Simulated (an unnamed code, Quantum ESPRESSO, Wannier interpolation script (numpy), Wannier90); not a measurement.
# Spin Hall response of InBi, part 2 of 2

Aim: the intrinsic spin Hall conductivity of InBi and its change with filling.

Quantum ESPRESSO and Wannier90; PBE, plane waves, spinors with spin–orbit coupling; Wannier interpolation.

So far. Step 2 (SCF on spinors): The run, held to time reversal, converged; its Fermi energy lies at 7.20 eV on this program's zero.

### Step 7. Check of the interpolation

Level of this step: PBE plane-wave DFT on spinors with spin-orbit coupling, PseudoDojo norm-conserving fully relativistic potentials; Wannier interpolation (Wannier90).

Before any sum the model is held against the path.

w.win reads:

```
(the same file with)
geninterp = true
```

The run is started by

```console
> OMP_NUM_THREADS=1 postw90.x w > geninterp.out
```

Output:

```text
[excerpt: banners, tables of k-points and intermediate centres left out]
                                    SYSTEM
                                    ------
                              Lattice Vectors (Ang)
                    a_1     0.000000   3.383538   3.383538
                    a_2     3.383538   0.000000   3.383538
                    a_3     3.383538   3.383538   0.000000
                   Unit Cell Volume:      77.47174  (Ang^3)
                        Reciprocal-Space Vectors (Ang^-1)
                    b_1    -0.928493   0.928493   0.928493
                    b_2     0.928493  -0.928493   0.928493
                    b_3     0.928493   0.928493  -0.928493
 *----------------------------------------------------------------------------*
 |   Site       Fractional Coordinate          Cartesian Coordinate (Ang)     |
 +----------------------------------------------------------------------------+
 | in   1   0.00000   0.00000   0.00000   |    0.00000   0.00000   0.00000    |
 | bi   1   0.25000   0.25000   0.25000   |    1.69177   1.69177   1.69177    |
 *----------------------------------------------------------------------------*
 *-------------------------------- POSTW90 -----------------------------------*
 |  Number of Wannier Functions               :                16             |
 |  Number of electrons per state             :                 1             |
 |  Scissor shift applied to conduction bands :             0.000             |
 |  Number of valence bands                   :       not defined             |
 |  Fermi energy (eV)                         :             0.000             |
 |  Output verbosity (1=low, 5=high)          :                 1             |
 |  Timing Level (1=low, 5=high)              :                 1             |
[... cut ...]
 |  Global interpolation k-points defined     :                 F             |
 *----------------------------------------------------------------------------*
 *----------------------------------------------------------------------------*
 *------------------------Generic Band Interpolation--------------------------*
 |  Compute Properties at given k-points      :                 T             |
 |  Calculate band gradients                  :                 F             |
 |  Write data into a single file             :                 T             |
 *----------------------------------------------------------------------------*
 *---------------------------------- K-MESH ----------------------------------*
 +----------------------------------------------------------------------------+
 |                    Distance to Nearest-Neighbour Shells                    |
 |                    ------------------------------------                    |
 |          Shell             Distance (Ang^-1)          Multiplicity         |
 |          -----             -----------------          ------------         |
 +----------------------------------------------------------------------------+
 | The b-vectors are chosen automatically                                     |
 | The following shells are used:                       1                     |
 +----------------------------------------------------------------------------+
 |                        Shell   # Nearest-Neighbours                        |
 |                        -----   --------------------                        |
 |                          1               8                                 |
 +----------------------------------------------------------------------------+
 | Completeness relation is fully satisfied [Eq. (B1), PRB 56, 12847 (1997)]  |
 +----------------------------------------------------------------------------+
 |                  b_k Vectors (Ang^-1) and Weights (Ang^2)                  |
 |                  ----------------------------------------                  |
 |            No.         b_k(x)      b_k(y)      b_k(z)        w_b           |
 |            ---        --------------------------------     --------        |
 +----------------------------------------------------------------------------+
 |                           b_k Directions (Ang^-1)                          |
 |                           -----------------------                          |
 |            No.           x           y           z                         |
 |            ---        --------------------------------                     |
 +----------------------------------------------------------------------------+
 Reading restart information from file w.chk :
 written on   at 21:33:31 ... done
 *---------------------------------------------------------------------------*
 |                      Generic Band Interpolation routines                  |
 *---------------------------------------------------------------------------*
 |                                All done.                                  |
 *---------------------------------------------------------------------------*
 *===========================================================================*
 *===========================================================================*
 All done: postw90 exiting
```

Wannier model against the run's bands. Electronic bands along the path, in eV, zero at the Fermi level; # counts the bands kept:

```
point     #3     #4     #5     #6     #7     #8    #9   #10
    Γ  -1.53  -1.53   0.60   0.60   0.60   0.60  2.47  2.47
    X  -2.61  -2.61  -1.79  -1.79   1.10   1.10  1.22  1.22
    U  -3.36  -2.51  -1.92  -1.62   0.98   1.22  3.02  3.56
    K  -3.36  -2.51  -1.92  -1.62   0.98   1.22  3.02  3.56
    Γ  -1.53  -1.53   0.60   0.60   0.60   0.60  2.47  2.47
    L  -1.73  -1.73  -0.43  -0.43  -0.16  -0.16  3.50  3.50
```

The same for DFT:

```
point     #3     #4     #5     #6     #7     #8    #9   #10
    Γ  -1.53  -1.53   0.60   0.60   0.60   0.60  2.47  2.47
    X  -2.61  -2.61  -1.79  -1.79   1.10   1.10  1.22  1.22
    U  -3.44  -2.65  -1.91  -1.68   1.28   1.36  3.02  3.55
    K  -3.44  -2.65  -1.91  -1.68   1.28   1.36  3.02  3.55
    Γ  -1.53  -1.53   0.60   0.60   0.60   0.60  2.47  2.47
    L  -1.73  -1.73  -0.43  -0.43  -0.16  -0.16  3.47  3.47
```

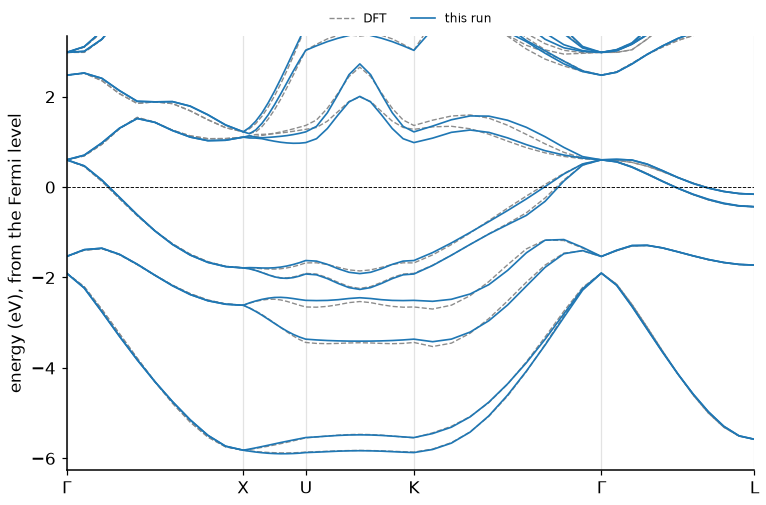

Electronic bands along the path; dashed: DFT.

This step gave:

| Property | Result |
| --- | --- |
| miss along the path near the Fermi energy, r.m.s. | 0.0644 eV |
| miss along the path near the Fermi energy, largest | 0.2931 eV |

### Step 8. Sums over the zone

The spin Berry curvature peaks sharply where spin–orbit coupling splits states near the Fermi energy, so the sum is repeated on finer meshes, and a temperature smooths the occupation step.

A script takes Wannier90's subspace and gauge as they are, with no iterations of its own, and reads the exact spin matrices. Pairs of states closer than 0.02 eV are damped in the spin and orbital sums (the key broadening serves the optics alone). Meshes are rounded to multiples of the Wannier mesh, and the results are averaged over the point group, which imposes its zeros and equalities. 

berry.in reads:

```
seed = w
model = wannier90
reduce_mesh = true
fermi_energy = 7.19858
temperature = 300
threads = 2
electrons = 8
meshes = 24 24 24  52 52 52  80 80 80
outer_window = -4.46 15.51
frozen_window = -4.46 10.08
broadening = 0.1
plane = -0.5 -0.5 -0.0  1 0 0  0 1 0
plane_points = 61
node_window = 0.2
node_mesh = 14
```

The run is started by

```console
> python berry.py berry.in
```

Output:

```text
Wannier interpolation of Berry-phase quantities

 bands 26, functions 16, k-points 64 (4 4 4), neighbours 8
 states in the outer window: 16 to 24; frozen: 9 to 12
 subspace: Omega_I = 35.4540 A^2 [...]; least singular value of the projections 3.18e-01; [...]; share on the trial orbitals 0.9768
 total spread 53.2961 A^2
   n      centre (A)                     spread (A^2)
   1    0.0000    0.0000    0.0000     2.3528
   2    0.0000    0.0000    0.0000     2.3528
   3    0.0000    0.0000    0.0000     4.1571
   4    0.0000    0.0000    0.0000     4.1571
   5    0.0000    0.0000    0.0000     4.1577
   6    0.0000    0.0000    0.0000     4.1577
[...]
sums are averaged over 48 operations of the point group (24 with time reversal)
 Fermi level of the model for 8 electrons at 300 K: 7.4065 eV (+208 meV from the typed one)
 model ready after 1 s

 anomalous Hall conductivity at the Fermi level (S/cm)
   mesh            T = 0: yz          zx          xy    |  T: yz          zx          xy       seconds   points summed
   24   24   24          0.0         0.0         0.0  |         0.0         0.0         0.0       3.7     13824
   52   52   52          0.0         0.0         0.0  |         0.0         0.0         0.0       1.6      5376
   80   80   80          0.0         0.0         0.0  |         0.0         0.0         0.0       4.5     16384
 mesh 24 24 24: spin Hall z:xy x:yz y:zx      86.5      86.5      86.5; orbital   -1004.7   -1004.7   -1004.7; Nernst   0.000   0.000   0.000
 mesh 52 52 52: spin Hall z:xy x:yz y:zx      81.1      81.1      81.1; orbital   -1007.8   -1007.8   -1007.8; Nernst   0.000   0.000   0.000
 mesh 80 80 80: spin Hall z:xy x:yz y:zx      77.5      77.5      77.5; orbital   -1013.3   -1013.3   -1013.3; Nernst   0.000   0.000   0.000
 largest part removed by the averaging on the shifted mesh 24 24 24 (noise of model and mesh): ahc 6, shc 32, ohc 28

 at the Fermi level, T = 300 K: states below 8.000, density of states 0.213 /eV a cell
[...]
plasma energies xx yy zz (eV):    2.126    2.126    2.126
[...]
spin Hall conductivity ((hbar/e) S/cm); rows current, columns field
   x         0.0        0.0        0.0
             0.0        0.0       77.5
             0.0      -77.5        0.0
   y         0.0        0.0      -77.5
             0.0        0.0        0.0
            77.5        0.0        0.0
   z         0.0       77.5        0.0
           -77.5        0.0        0.0
             0.0        0.0        0.0
 orbital (atom-centred) Hall conductivity ((hbar/e) S/cm); rows current, columns field
   x         0.0        0.0        0.0
             0.0        0.0    -1013.3
             0.0     1013.3        0.0
   y         0.0        0.0     1013.3
             0.0        0.0        0.0
         -1013.3        0.0        0.0
   z         0.0    -1013.3        0.0
          1013.3        0.0        0.0
             0.0        0.0        0.0
[...]
curvature map on 61 x 61 points: largest |Omega| x y z (A^2)       14.6       14.6        0.0

 touching points of neighbouring bands within 0.2 eV: 5 found (0 s; the search isn't exhaustive)
    k (fractional)              lower band  E-EF (eV)  Chern number
   0.1527   0.1544   0.1544        7       0.066 line or unresolved
  -0.1278  -0.1219  -0.1278        7       0.151 line or unresolved
   0.0113  -0.2062   0.0113        7      -0.154 line or unresolved
  -0.2062   0.0113   0.0113        7      -0.154 line or unresolved
   0.0113   0.0113  -0.2062        7      -0.154 line or unresolved

 done after 12 s
```

It took 12 s on 2 threads; peak memory 0.12 GiB.

The model misses the run's bands near the Fermi energy by more than 50 meV r.m.s. or 400 meV, so its sums are not taken as properties.

Numbers from this step:

```yaml
least_singular_value_of_the_projections: 0.3183
miss_along_the_path_near_the_fermi_energy_r_m_s: 0.0644 eV
miss_along_the_path_near_the_fermi_energy_largest: 0.2931 eV
```

### Step 9. Spin Hall conductivity by postw90

postw90 gives one component by its own formula, as a check of size and sign.

w.win reads:

```
(the same file with)
berry = true
berry_task = shc
shc_method = qiao
berry_kmesh = 28 28 28
shc_alpha = 1
shc_beta = 2
shc_gamma = 3
kubo_adpt_smr = false
kubo_smr_fixed_en_width = 0.05
fermi_energy_min = 6.1986
fermi_energy_max = 8.1986
fermi_energy_step = 0.1
```

The run is started by

```console
> OMP_NUM_THREADS=1 mpirun -n 2 postw90.x w > shc.out
```

Output:

```text
[excerpt: banners, tables of k-points and intermediate centres left out]
                                    SYSTEM
                                    ------
                              Lattice Vectors (Ang)
                    a_1     0.000000   3.383538   3.383538
                    a_2     3.383538   0.000000   3.383538
                    a_3     3.383538   3.383538   0.000000
                   Unit Cell Volume:      77.47174  (Ang^3)
                        Reciprocal-Space Vectors (Ang^-1)
                    b_1    -0.928493   0.928493   0.928493
                    b_2     0.928493  -0.928493   0.928493
                    b_3     0.928493   0.928493  -0.928493
 *----------------------------------------------------------------------------*
 |   Site       Fractional Coordinate          Cartesian Coordinate (Ang)     |
 +----------------------------------------------------------------------------+
 | in   1   0.00000   0.00000   0.00000   |    0.00000   0.00000   0.00000    |
 | bi   1   0.25000   0.25000   0.25000   |    1.69177   1.69177   1.69177    |
 *----------------------------------------------------------------------------*
 *-------------------------------- POSTW90 -----------------------------------*
 |  Number of Wannier Functions               :                16             |
 |  Number of electrons per state             :                 1             |
 |  Scissor shift applied to conduction bands :             0.000             |
 |  Number of valence bands                   :       not defined             |
 |  Fermi energy     :      21 steps from    6.199 to    8.199 eV             |
 |  Output verbosity (1=low, 5=high)          :                 1             |
 |  Timing Level (1=low, 5=high)              :                 1             |
[... cut ...]
 +----------------------------------------------------------------------------+
 | Completeness relation is fully satisfied [Eq. (B1), PRB 56, 12847 (1997)]  |
 +----------------------------------------------------------------------------+
 |                  b_k Vectors (Ang^-1) and Weights (Ang^2)                  |
 |                  ----------------------------------------                  |
 |            No.         b_k(x)      b_k(y)      b_k(z)        w_b           |
 |            ---        --------------------------------     --------        |
 +----------------------------------------------------------------------------+
 |                           b_k Directions (Ang^-1)                          |
 |                           -----------------------                          |
 |            No.           x           y           z                         |
 |            ---        --------------------------------                     |
 +----------------------------------------------------------------------------+
 Reading restart information from file w.chk :
 written on   at 21:33:31 ... done
 Reading overlaps from w.mmn in get_AA_R
 Reading spin matrices from w.spn in get_SS_R : Created
 Reading spin matrices from w.spn in get_SHC_R : Created
 Reading overlaps from w.mmn in get_SHC_R
 Properties calculated in module  b e r r y
   * Spin Hall Conductivity
     Qiao's SHC (Phys.Rev.B 98.214402)
     Fermi energy scan
 Calculation started
   k-points       wall      diff
 Interpolation grid: 28 28 28
 Using fixed smearing
       fixed smearing width    0.050 eV
 Output data files related to Spin Hall conductivity:
   * w-shc-fermiscan.dat
 All done: postw90 exiting
```

T = 0 K, mesh [28, 28, 28]. The spin Hall conductivity, z:xy by shift of the Fermi energy, zero at the Fermi energy typed for the model:

```
shift of the Fermi energy (eV)  spin Hall conductivity, z:xy ((hbar/e) S/cm)
                        -1.000                                           821
                        -0.900                                           822
                        -0.800                                           803
                        -0.700                                           718
                        -0.600                                           875
                        -0.500                                           635
                        -0.400                                           547
                        -0.300                                           434
                        -0.200                                           349
                        -0.100                                           278
                         0.000                                           270
                         0.100                                            70
                         0.200                                           121
                         0.300                                           141
                         0.400                                          60.4
                         0.500                                          55.6
                         0.600                                          35.2
                         0.700                                         -93.7
                         0.800                                          -124
                         0.900                                          -151
                         1.000                                         -89.3
```

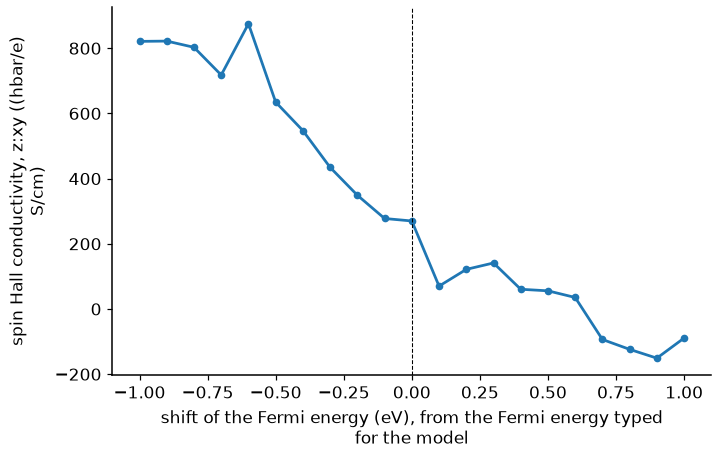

Spin Hall conductivity, z:xy against shift of the Fermi energy.

The scan is centred on the Fermi energy typed for the model. At zero temperature and on this coarse mesh it is a rough check.

### Step 10. Results

- Hall conductivities: none obtained

**Reading.** No Hall value is taken from this chain: the model missed its limits, as told above.

[Logs and program files are shortened in this print: banners, set-up blocks, solver, clock and traceback lines can be left out without a mark of their own.]

[Logs are printed without paths, hosts, clocks, repeated set-up lines and the standing remarks that a program may print on its own settings, such as how far it seeks lower states.]

[Hosts, paths, dates, database ids (printed as entryN), source tags and the programs' standing remarks are cut or masked in the printed files.]

[Where a cell is said to come from a database of computed structures, the database is the Materials Project.]

[Lattice constants of own cells that a recipe calls measured were typed without a cited source.]

[This study's Quantum ESPRESSO runs used version 7.5.]
